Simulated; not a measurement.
# GaAsH (quartet): PBE, r2SCAN, PBE0, B3LYP, r2SCANh, wB97M-V over vertical spin and charge gaps, cc-pVDZ, part 2 of 3

Gaussian basis; cc-pVDZ, all electrons in the functionals. Earlier steps stand in the parts before.

### Step 15. PBE0, charge 1, triplet

Contents of in.yaml:

```yaml
crystal:
  periodic: [false, false, false]
  atoms:
    - {symbol: Ga, position_ang: [0.000000, -0.505457, 0.594301]}
    - {symbol: As, position_ang: [0.000000, -0.435519, -1.914688]}
    - {symbol: H, position_ang: [0.000000, 0.940976, 1.320387]}
basis:
  gaussian: {orbitals: cc-pVDZ}
total_charge: 1
magnetization: {spin_polarized: true, initial_magnetization: 2}
hamiltonian: {xc: {name: PBE0}}
output: {orbitals: {seedname: orbitals}}
```

Command:

```console
$ dft run in.yaml --threads 1 --pin off --events-out ev --progress --plain --max-ram 4096MiB --backend cpu
```

Standard output, cut to the lines that bear on the results:

```text
Functional definition: PBE0
  name "PBE0"
  cite "Adamo & Barone, J. Chem. Phys. 110, 6158 (1999) doi:10.1063/1.478522"
  cite "Perdew, Burke & Ernzerhof, Phys. Rev. Lett. 77, 3865 (1996) doi:10.1103/PhysRevLett.77.3865"
  parent pbe
[...]
692 factors; integrals over basis functions are off by at most 8.8e-4 eV
[...]
mean field -113210.21764774 eV, -4160.3987619128 hartree, gradient 2.3e-5 eV, S^2 2.045559; 2 other end points of the search recorded, 0 dependent functions left out
reference -113210.21767354 eV, -4160.3987628611 hartree; 33, 31 occupied and 26, 28 virtual orbitals, 692 factors
Total energy: -113210.21767354 eV, -4160.3987628611 hartree
```

Wall time 3.6 s (1 thread of AMD EPYC 7R13, shared host).

From the report: ⟨S²⟩ of the determinant 2.046 (pure triplet: 2.00).

From charge 0, quartet: +718.2 kJ/mol.

The fields below are evaluated on a grid from the run's orbitals.

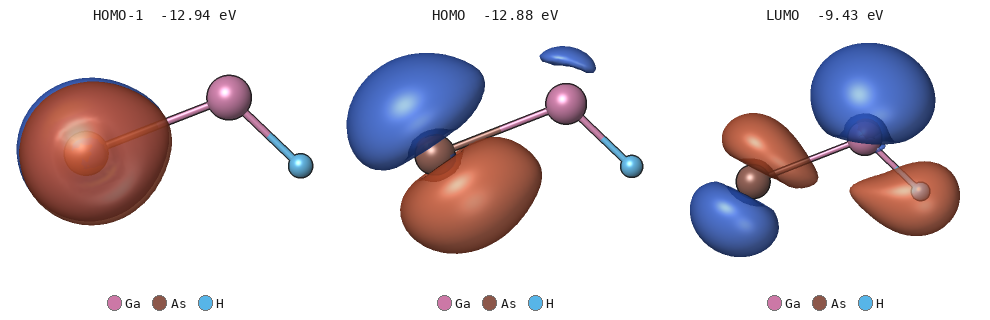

Frontier orbitals at PBE0/cc-pVDZ (alpha spin); each surface holds 70 % of the orbital's density, blue and red mark the sign.

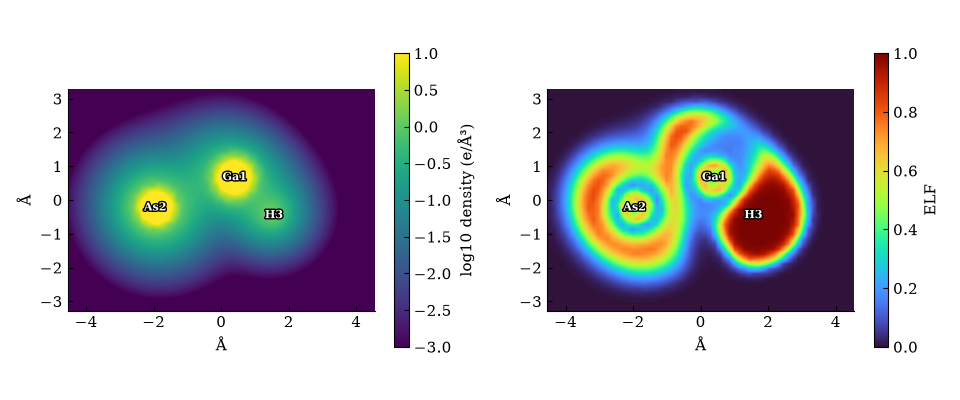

Density (left) and ELF (right) in a plane through or near 3 of the atoms.

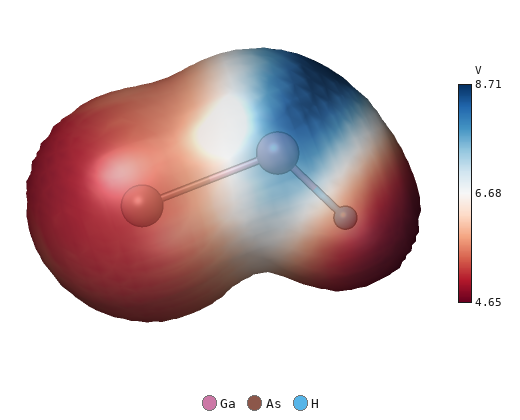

Electrostatic potential on the surface of density 0.002 e/bohr³; red is low, blue high. It runs from 4.65 to 8.71 V.

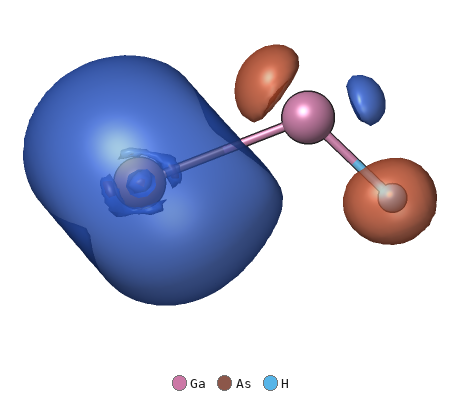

Spin density at ±0.02 e/Å³ (alpha excess blue, beta excess red).

### Step 16. PBE0, charge 1, quintet

in.yaml, as its differences from that of step 15:

```diff
@@ -9,4 +9,4 @@
 total_charge: 1
-magnetization: {spin_polarized: true, initial_magnetization: 2}
+magnetization: {spin_polarized: true, initial_magnetization: 4}
 hamiltonian: {xc: {name: PBE0}}
-output: {orbitals: {seedname: orbitals}}
+output: {forces: true, orbitals: {seedname: orbitals}}
```

Launched as before.

Standard output:

```text
Functional definition: PBE0
  name "PBE0"
  cite "Adamo & Barone, J. Chem. Phys. 110, 6158 (1999) doi:10.1063/1.478522"
  cite "Perdew, Burke & Ernzerhof, Phys. Rev. Lett. 77, 3865 (1996) doi:10.1103/PhysRevLett.77.3865"
  parent pbe
  parameter a = 0.25
  parameter kappa = 0.804
  parameter beta = 0.06672455060314922
  exchange = (1 - a)*pbe_x(kappa = kappa, mu = beta*pi^2/3) + a*exact_x
  correlation = pbe_c(beta = beta)
692 factors; integrals over basis functions are off by at most 8.8e-4 eV
mean field evaluation 1: about -113208.1704 eV, gradient 7.2e0 eV
mean field evaluation 2: about -113208.4886 eV, gradient 4.9e0 eV
mean field evaluation 4: about -113208.6462 eV, gradient 6.7e-1 eV
mean field evaluation 8: about -113208.6599 eV, gradient 1.3e-2 eV
mean field evaluation 16: about -113208.6599 eV, gradient 2.4e-5 eV
mean field -113208.65987114 eV, -4160.3415146785 hartree, gradient 2.4e-5 eV, S^2 6.010633; 0 other end points of the search recorded, 0 dependent functions left out
the calculation of the forces begins
reference -113208.65989825 eV, -4160.3415156748 hartree; 34, 30 occupied and 25, 29 virtual orbitals, 692 factors
Total energy: -113208.65989825 eV, -4160.3415156748 hartree
Atom 0 at     0.000000    -0.505457     0.594301 Å, force    -0.000000    -0.949813     1.553493 eV/Å
Atom 1 at     0.000000    -0.435519    -1.914688 Å, force    -0.000000     0.334610    -1.347034 eV/Å
Atom 2 at     0.000000     0.940976     1.320387 Å, force     0.000000     0.615204    -0.206459 eV/Å
Dipole moment:    -0.000000     0.093675     0.251388 e Å
```

It took 2.8 s on 1 thread of AMD EPYC 7R13, shared host.

From the report: ⟨S²⟩ of the determinant 6.011 (pure quintet: 6.00).

From charge 0, quartet: +868.5 kJ/mol.

### Step 17. B3LYP, charge 0, quartet

Contents of in.yaml:

```yaml
crystal:
  periodic: [false, false, false]
  atoms:
    - {symbol: Ga, position_ang: [0.000000, -0.505457, 0.594301]}
    - {symbol: As, position_ang: [0.000000, -0.435519, -1.914688]}
    - {symbol: H, position_ang: [0.000000, 0.940976, 1.320387]}
basis:
  gaussian: {orbitals: cc-pVDZ}
magnetization: {spin_polarized: true, initial_magnetization: 3}
hamiltonian: {xc: {name: B3LYP}}
```

Launched as before.

Standard output, cut to the lines that bear on the results:

```text
Functional definition: B3LYP
  name "B3LYP"
  cite "Stephens, Devlin, Chabalowski & Frisch, J. Phys. Chem. 98, 11623 (1994) doi:10.1021/j100096a001"
  cite "Becke, Phys. Rev. A 38, 3098 (1988) doi:10.1103/PhysRevA.38.3098"
  cite "Lee, Yang & Parr, Phys. Rev. B 37, 785 (1988) doi:10.1103/PhysRevB.37.785"
  cite "Vosko, Wilk & Nusair, Can. J. Phys. 58, 1200 (1980) doi:10.1139/p80-159"
[...]
692 factors; integrals over basis functions are off by at most 8.8e-4 eV
[...]
mean field -113234.44223384 eV, -4161.2889990321 hartree, gradient 7.3e-5 eV, S^2 3.755972; 0 other end points of the search recorded, 0 dependent functions left out
reference -113234.44243096 eV, -4161.2890062759 hartree; 34, 31 occupied and 25, 28 virtual orbitals, 692 factors
Total energy: -113234.44243096 eV, -4161.2890062759 hartree
```

It took 2.5 s on 1 thread of AMD EPYC 7R13, shared host.

From the report: ⟨S²⟩ of the determinant 3.756 (pure quartet: 3.75).

### Step 18. B3LYP, charge 0, doublet

in.yaml, as its differences from that of step 17:

```diff
@@ -8,3 +8,3 @@
   gaussian: {orbitals: cc-pVDZ}
-magnetization: {spin_polarized: true, initial_magnetization: 3}
+magnetization: {spin_polarized: true, initial_magnetization: 1}
 hamiltonian: {xc: {name: B3LYP}}
```

Same command.

Standard output, cut to the lines that bear on the results:

```text
Functional definition: B3LYP
  name "B3LYP"
  cite "Stephens, Devlin, Chabalowski & Frisch, J. Phys. Chem. 98, 11623 (1994) doi:10.1021/j100096a001"
  cite "Becke, Phys. Rev. A 38, 3098 (1988) doi:10.1103/PhysRevA.38.3098"
  cite "Lee, Yang & Parr, Phys. Rev. B 37, 785 (1988) doi:10.1103/PhysRevB.37.785"
  cite "Vosko, Wilk & Nusair, Can. J. Phys. 58, 1200 (1980) doi:10.1139/p80-159"
[...]
692 factors; integrals over basis functions are off by at most 8.8e-4 eV
[...]
mean field -113234.66808429 eV, -4161.2972988828 hartree, gradient 1.5e-6 eV, S^2 1.318503; 13 other end points of the search recorded, 0 dependent functions left out
reference -113234.66828153 eV, -4161.2973061315 hartree; 33, 32 occupied and 26, 27 virtual orbitals, 692 factors
Total energy: -113234.66828153 eV, -4161.2973061315 hartree
```

Wall time 20 s (1 thread of AMD EPYC 7R13, shared host).

From the report: ⟨S²⟩ of the determinant 1.319 (pure doublet: 0.75). The determinant of B3LYP (⟨S²⟩ 1.32) is far from a pure spin state, so its energy mixes those of several spin states; that is harmless only where they are near-degenerate.

From charge 0, quartet: -21.8 kJ/mol.

### Step 19. B3LYP, charge 0, sextet

in.yaml, as its differences from that of step 18:

```diff
@@ -8,3 +8,3 @@
   gaussian: {orbitals: cc-pVDZ}
-magnetization: {spin_polarized: true, initial_magnetization: 1}
+magnetization: {spin_polarized: true, initial_magnetization: 5}
 hamiltonian: {xc: {name: B3LYP}}
```

Launched as before.

Standard output, cut to the lines that bear on the results:

```text
Functional definition: B3LYP
  name "B3LYP"
  cite "Stephens, Devlin, Chabalowski & Frisch, J. Phys. Chem. 98, 11623 (1994) doi:10.1021/j100096a001"
  cite "Becke, Phys. Rev. A 38, 3098 (1988) doi:10.1103/PhysRevA.38.3098"
  cite "Lee, Yang & Parr, Phys. Rev. B 37, 785 (1988) doi:10.1103/PhysRevB.37.785"
  cite "Vosko, Wilk & Nusair, Can. J. Phys. 58, 1200 (1980) doi:10.1139/p80-159"
[...]
692 factors; integrals over basis functions are off by at most 8.8e-4 eV
[...]
mean field -113230.88410511 eV, -4161.1582402129 hartree, gradient 2.5e-5 eV, S^2 8.755708; 0 other end points of the search recorded, 0 dependent functions left out
reference -113230.88430229 eV, -4161.1582474593 hartree; 35, 30 occupied and 24, 29 virtual orbitals, 692 factors
Total energy: -113230.88430229 eV, -4161.1582474593 hartree
```

Wall time 2.3 s (1 thread of AMD EPYC 7R13, shared host).

From the report: ⟨S²⟩ of the determinant 8.756 (pure sextet: 8.75).

From charge 0, quartet: +343.3 kJ/mol.

### Step 20. B3LYP, charge 1, triplet

in.yaml, as its differences from that of step 19:

```diff
@@ -8,3 +8,4 @@
   gaussian: {orbitals: cc-pVDZ}
-magnetization: {spin_polarized: true, initial_magnetization: 5}
+total_charge: 1
+magnetization: {spin_polarized: true, initial_magnetization: 2}
 hamiltonian: {xc: {name: B3LYP}}
```

Launched as before.

Standard output, cut to the lines that bear on the results:

```text
Functional definition: B3LYP
  name "B3LYP"
  cite "Stephens, Devlin, Chabalowski & Frisch, J. Phys. Chem. 98, 11623 (1994) doi:10.1021/j100096a001"
  cite "Becke, Phys. Rev. A 38, 3098 (1988) doi:10.1103/PhysRevA.38.3098"
  cite "Lee, Yang & Parr, Phys. Rev. B 37, 785 (1988) doi:10.1103/PhysRevB.37.785"
  cite "Vosko, Wilk & Nusair, Can. J. Phys. 58, 1200 (1980) doi:10.1139/p80-159"
[...]
692 factors; integrals over basis functions are off by at most 8.8e-4 eV
[...]
mean field -113227.04954980 eV, -4161.0173229044 hartree, gradient 4.3e-5 eV, S^2 2.025599; 2 other end points of the search recorded, 0 dependent functions left out
reference -113227.04975467 eV, -4161.0173304334 hartree; 33, 31 occupied and 26, 28 virtual orbitals, 692 factors
Total energy: -113227.04975467 eV, -4161.0173304334 hartree
```

Run time: 3.2 s. Hardware: 1 thread of AMD EPYC 7R13, shared host.

From the report: ⟨S²⟩ of the determinant 2.026 (pure triplet: 2.00).

From charge 0, quartet: +713.3 kJ/mol.

### Step 21. B3LYP, charge 1, quintet

in.yaml, as its differences from that of step 20:

```diff
@@ -9,3 +9,3 @@
 total_charge: 1
-magnetization: {spin_polarized: true, initial_magnetization: 2}
+magnetization: {spin_polarized: true, initial_magnetization: 4}
 hamiltonian: {xc: {name: B3LYP}}
```

The command is unchanged.

Standard output, cut to the lines that bear on the results:

```text
Functional definition: B3LYP
  name "B3LYP"
  cite "Stephens, Devlin, Chabalowski & Frisch, J. Phys. Chem. 98, 11623 (1994) doi:10.1021/j100096a001"
  cite "Becke, Phys. Rev. A 38, 3098 (1988) doi:10.1103/PhysRevA.38.3098"
  cite "Lee, Yang & Parr, Phys. Rev. B 37, 785 (1988) doi:10.1103/PhysRevB.37.785"
  cite "Vosko, Wilk & Nusair, Can. J. Phys. 58, 1200 (1980) doi:10.1139/p80-159"
[...]
692 factors; integrals over basis functions are off by at most 8.8e-4 eV
[...]
mean field -113225.35208021 eV, -4160.9549420474 hartree, gradient 3.2e-5 eV, S^2 6.008641; 0 other end points of the search recorded, 0 dependent functions left out
reference -113225.35228328 eV, -4160.9549495102 hartree; 34, 30 occupied and 25, 29 virtual orbitals, 692 factors
Total energy: -113225.35228328 eV, -4160.9549495102 hartree
```

It took 2.4 s on 1 thread of AMD EPYC 7R13, shared host.

From the report: ⟨S²⟩ of the determinant 6.009 (pure quintet: 6.00).

From charge 0, quartet: +877.1 kJ/mol.

### Step 22. r2SCANh, charge 0, quartet

in.yaml, as its differences from that of step 21:

```diff
@@ -8,4 +8,3 @@
   gaussian: {orbitals: cc-pVDZ}
-total_charge: 1
-magnetization: {spin_polarized: true, initial_magnetization: 4}
-hamiltonian: {xc: {name: B3LYP}}
+magnetization: {spin_polarized: true, initial_magnetization: 3}
+hamiltonian: {xc: {name: r2SCANh}}
```

Launched as before.

Standard output, cut to the lines that bear on the results:

```text
Functional definition: r2SCANh
  name "r2SCANh"
  cite "Bursch, Neugebauer, Ehlert & Grimme, J. Chem. Phys. 156, 134105 (2022) doi:10.1063/5.0086040"
  cite "Furness, Kaplan, Ning, Perdew & Sun, J. Phys. Chem. Lett. 11, 8208 (2020) doi:10.1021/acs.jpclett.0c02405"
  cite "Furness, Kaplan, Ning, Perdew & Sun, J. Phys. Chem. Lett. 11, 9248 (2020) doi:10.1021/acs.jpclett.0c03077"
  parent r2scan
[...]
692 factors; integrals over basis functions are off by at most 8.8e-4 eV
[...]
mean field -113230.88914193 eV, -4161.1584253127 hartree, gradient 7.8e-5 eV, S^2 3.761693; 0 other end points of the search recorded, 0 dependent functions left out
reference -113230.88915305 eV, -4161.1584257212 hartree; 34, 31 occupied and 25, 28 virtual orbitals, 692 factors
Total energy: -113230.88915305 eV, -4161.1584257212 hartree
```

Wall time 4.6 s (1 thread of AMD EPYC 7R13, shared host).

From the report: ⟨S²⟩ of the determinant 3.762 (pure quartet: 3.75).

### Step 23. r2SCANh, charge 0, sextet

in.yaml, as its differences from that of step 22:

```diff
@@ -8,3 +8,3 @@
   gaussian: {orbitals: cc-pVDZ}
-magnetization: {spin_polarized: true, initial_magnetization: 3}
+magnetization: {spin_polarized: true, initial_magnetization: 5}
 hamiltonian: {xc: {name: r2SCANh}}
```

The command is unchanged.

Standard output, cut to the lines that bear on the results:

```text
Functional definition: r2SCANh
  name "r2SCANh"
  cite "Bursch, Neugebauer, Ehlert & Grimme, J. Chem. Phys. 156, 134105 (2022) doi:10.1063/5.0086040"
  cite "Furness, Kaplan, Ning, Perdew & Sun, J. Phys. Chem. Lett. 11, 8208 (2020) doi:10.1021/acs.jpclett.0c02405"
  cite "Furness, Kaplan, Ning, Perdew & Sun, J. Phys. Chem. Lett. 11, 9248 (2020) doi:10.1021/acs.jpclett.0c03077"
  parent r2scan
[...]
692 factors; integrals over basis functions are off by at most 8.8e-4 eV
[...]
mean field -113227.58366931 eV, -4161.0369514344 hartree, gradient 3.3e-5 eV, S^2 8.759248; 0 other end points of the search recorded, 0 dependent functions left out
reference -113227.58368066 eV, -4161.0369518514 hartree; 35, 30 occupied and 24, 29 virtual orbitals, 692 factors
Total energy: -113227.58368066 eV, -4161.0369518514 hartree
```

Run time: 4.3 s. Hardware: 1 thread of AMD EPYC 7R13, shared host.

From the report: ⟨S²⟩ of the determinant 8.759 (pure sextet: 8.75).

From charge 0, quartet: +318.9 kJ/mol.

### Step 24. wB97M-V, charge 0, quartet

in.yaml, as its differences from that of step 23:

```diff
@@ -8,3 +8,4 @@
   gaussian: {orbitals: cc-pVDZ}
-magnetization: {spin_polarized: true, initial_magnetization: 5}
-hamiltonian: {xc: {name: r2SCANh}}
+magnetization: {spin_polarized: true, initial_magnetization: 3}
+hamiltonian: {xc: {name: wB97M-V}}
+output: {orbitals: {seedname: orbitals}}
```

The command is unchanged.

Standard output, cut to the lines that bear on the results:

```text
Functional definition: wB97M-V
  name "wB97M-V"
  cite "Mardirossian & Head-Gordon, J. Chem. Phys. 144, 214110 (2016) doi:10.1063/1.4952647"
  cite "Becke, J. Chem. Phys. 107, 8554 (1997) doi:10.1063/1.475007"
  cite "Vydrov & Van Voorhis, J. Chem. Phys. 133, 244103 (2010) doi:10.1063/1.3521275"
  # Of w^i u^j: cxij and so on, Table III.
[...]
  gx(w, u) = 1 - cx + cx01*u + cx10*w
[...]
692 factors; integrals over basis functions are off by at most 8.8e-4 eV
179 factors; integrals over basis functions are off by at most 5.0e-6 eV
[...]
mean field -113225.62485462 eV, -4160.9649663221 hartree, gradient 8.2e-5 eV, S^2 3.759867; 0 other end points of the search recorded, 0 dependent functions left out
reference -113225.62488977 eV, -4160.9649676140 hartree; 34, 31 occupied and 25, 28 virtual orbitals, 692 factors
Total energy: -113225.62488977 eV, -4160.9649676140 hartree
```

Wall time 10 s (1 thread of AMD EPYC 7R13, shared host); peak memory 0.29 GiB.

From the report: ⟨S²⟩ of the determinant 3.760 (pure quartet: 3.75).

### Step 25. wB97M-V, charge 0, doublet

in.yaml, as its differences from that of step 24:

```diff
@@ -8,4 +8,4 @@
   gaussian: {orbitals: cc-pVDZ}
-magnetization: {spin_polarized: true, initial_magnetization: 3}
+magnetization: {spin_polarized: true, initial_magnetization: 1}
 hamiltonian: {xc: {name: wB97M-V}}
-output: {orbitals: {seedname: orbitals}}
+output: {forces: true, orbitals: {seedname: orbitals}}
```

Same command.

Standard output:

```text
Functional definition: wB97M-V
  name "wB97M-V"
  cite "Mardirossian & Head-Gordon, J. Chem. Phys. 144, 214110 (2016) doi:10.1063/1.4952647"
  cite "Becke, J. Chem. Phys. 107, 8554 (1997) doi:10.1063/1.475007"
  cite "Vydrov & Van Voorhis, J. Chem. Phys. 133, 244103 (2010) doi:10.1063/1.3521275"
  # Of w^i u^j: cxij and so on, Table III.
  parameter omega = 0.3/bohr
  parameter cx = 0.15
  parameter cx01 = 1.007
  parameter cx10 = 0.259
  parameter css00 = 0.443
  parameter css04 = -1.437
  parameter css10 = -4.535
  parameter css20 = -3.390
  parameter css43 = 4.278
  parameter cos00 = 1.000
  parameter cos10 = 1.358
  parameter cos20 = 2.924
  parameter cos21 = -8.812
  parameter cos60 = -1.390
  parameter cos61 = 9.142
  parameter b = 6.0
  parameter c = 0.01
  gx(w, u) = 1 - cx + cx01*u + cx10*w
  gss(w, u) = css00 + css04*u^4 + css10*w + css20*w^2 + css43*w^4*u^3
  gos(w, u) = cos00 + cos10*w + (cos20 + cos21*u)*w^2 + (cos60 + cos61*u)*w^6
  exchange = spin_sum(e_x_unif_sr(omega)*gx(b97_w, b97_u_x)) + cx*exact_x_sr(omega) + exact_x_lr(omega)
  correlation = spin_sum(e_c_pw_mod_same_spin*gss(b97_w, b97_u_same))
      + integral(e_c_pw_mod_opposite_spin*gos(b97_w_opposite, b97_u_opposite)) + vv10(b, c)
692 factors; integrals over basis functions are off by at most 8.8e-4 eV
179 factors; integrals over basis functions are off by at most 5.0e-6 eV
mean field evaluation 1: about -113224.1844 eV, gradient 9.9e0 eV
mean field evaluation 2: about -113224.2453 eV, gradient 1.1e1 eV
mean field evaluation 4: about -113225.3296 eV, gradient 3.2e-1 eV
mean field evaluation 8: about -113225.3380 eV, gradient 4.9e-2 eV
mean field evaluation 16: about -113225.3388 eV, gradient 1.2e-2 eV
mean field evaluation 32: about -113225.3388 eV, gradient 7.7e-5 eV
mean field evaluation 64: about -113225.7691 eV, gradient 3.9e-1 eV
mean field evaluation 96: about -113225.7747 eV, gradient 5.0e-6 eV
mean field evaluation 128: about -113225.4718 eV, gradient 2.0e0 eV
mean field -113225.77467174 eV, -4160.9704719998 hartree, gradient 2.1e-6 eV, S^2 1.490738; 11 other end points of the search recorded, 0 dependent functions left out
the calculation of the forces begins
reference -113225.77470717 eV, -4160.9704733021 hartree; 33, 32 occupied and 26, 27 virtual orbitals, 692 factors
Total energy: -113225.77470717 eV, -4160.9704733021 hartree
Atom 0 at     0.000000    -0.505457     0.594301 Å, force    -0.000000     0.600731    -1.101644 eV/Å
Atom 1 at     0.000000    -0.435519    -1.914688 Å, force     0.000000    -0.194969     1.016275 eV/Å
Atom 2 at     0.000000     0.940976     1.320387 Å, force     0.000000    -0.405762     0.085370 eV/Å
Dipole moment:    -0.000000    -0.022928     0.189914 e Å
```

It took 74 s on 1 thread of AMD EPYC 7R13, shared host; peak memory 0.33 GiB.

From the report: ⟨S²⟩ of the determinant 1.491 (pure doublet: 0.75). The determinant of wB97M-V (⟨S²⟩ 1.49) is far from a pure spin state, so its energy mixes those of several spin states; that is harmless only where they are near-degenerate.

From charge 0, quartet: -14.5 kJ/mol.

### Step 26. wB97M-V, charge 0, sextet

in.yaml, as its differences from that of step 25:

```diff
@@ -8,3 +8,3 @@
   gaussian: {orbitals: cc-pVDZ}
-magnetization: {spin_polarized: true, initial_magnetization: 1}
+magnetization: {spin_polarized: true, initial_magnetization: 5}
 hamiltonian: {xc: {name: wB97M-V}}
```

Same command.

Standard output:

```text
Functional definition: wB97M-V
  name "wB97M-V"
  cite "Mardirossian & Head-Gordon, J. Chem. Phys. 144, 214110 (2016) doi:10.1063/1.4952647"
  cite "Becke, J. Chem. Phys. 107, 8554 (1997) doi:10.1063/1.475007"
  cite "Vydrov & Van Voorhis, J. Chem. Phys. 133, 244103 (2010) doi:10.1063/1.3521275"
  # Of w^i u^j: cxij and so on, Table III.
  parameter omega = 0.3/bohr
  parameter cx = 0.15
  parameter cx01 = 1.007
  parameter cx10 = 0.259
  parameter css00 = 0.443
  parameter css04 = -1.437
  parameter css10 = -4.535
  parameter css20 = -3.390
  parameter css43 = 4.278
  parameter cos00 = 1.000
  parameter cos10 = 1.358
  parameter cos20 = 2.924
  parameter cos21 = -8.812
  parameter cos60 = -1.390
  parameter cos61 = 9.142
  parameter b = 6.0
  parameter c = 0.01
  gx(w, u) = 1 - cx + cx01*u + cx10*w
  gss(w, u) = css00 + css04*u^4 + css10*w + css20*w^2 + css43*w^4*u^3
  gos(w, u) = cos00 + cos10*w + (cos20 + cos21*u)*w^2 + (cos60 + cos61*u)*w^6
  exchange = spin_sum(e_x_unif_sr(omega)*gx(b97_w, b97_u_x)) + cx*exact_x_sr(omega) + exact_x_lr(omega)
  correlation = spin_sum(e_c_pw_mod_same_spin*gss(b97_w, b97_u_same))
      + integral(e_c_pw_mod_opposite_spin*gos(b97_w_opposite, b97_u_opposite)) + vv10(b, c)
692 factors; integrals over basis functions are off by at most 8.8e-4 eV
179 factors; integrals over basis functions are off by at most 5.0e-6 eV
mean field evaluation 1: about -113221.7682 eV, gradient 5.4e0 eV
mean field evaluation 2: about -113222.0928 eV, gradient 2.1e0 eV
mean field evaluation 4: about -113222.1492 eV, gradient 2.4e-1 eV
mean field evaluation 8: about -113222.1591 eV, gradient 4.5e-2 eV
mean field evaluation 16: about -113222.1592 eV, gradient 1.7e-4 eV
mean field -113222.15921117 eV, -4160.8376062746 hartree, gradient 4.4e-5 eV, S^2 8.757020; 0 other end points of the search recorded, 0 dependent functions left out
the calculation of the forces begins
reference -113222.15924393 eV, -4160.8376074785 hartree; 35, 30 occupied and 24, 29 virtual orbitals, 692 factors
Total energy: -113222.15924393 eV, -4160.8376074785 hartree
Atom 0 at     0.000000    -0.505457     0.594301 Å, force    -0.000000    -0.640457     2.408182 eV/Å
Atom 1 at     0.000000    -0.435519    -1.914688 Å, force    -0.000000     0.377778    -1.980508 eV/Å
Atom 2 at     0.000000     0.940976     1.320387 Å, force     0.000000     0.262679    -0.427674 eV/Å
Dipole moment:    -0.000000     0.053920    -0.572811 e Å
```

Run time: 11 s. Hardware: 1 thread of AMD EPYC 7R13, shared host; peak memory 0.29 GiB.

From the report: ⟨S²⟩ of the determinant 8.757 (pure sextet: 8.75).

From charge 0, quartet: +334.4 kJ/mol.

(Continued in part 3 of 3.)
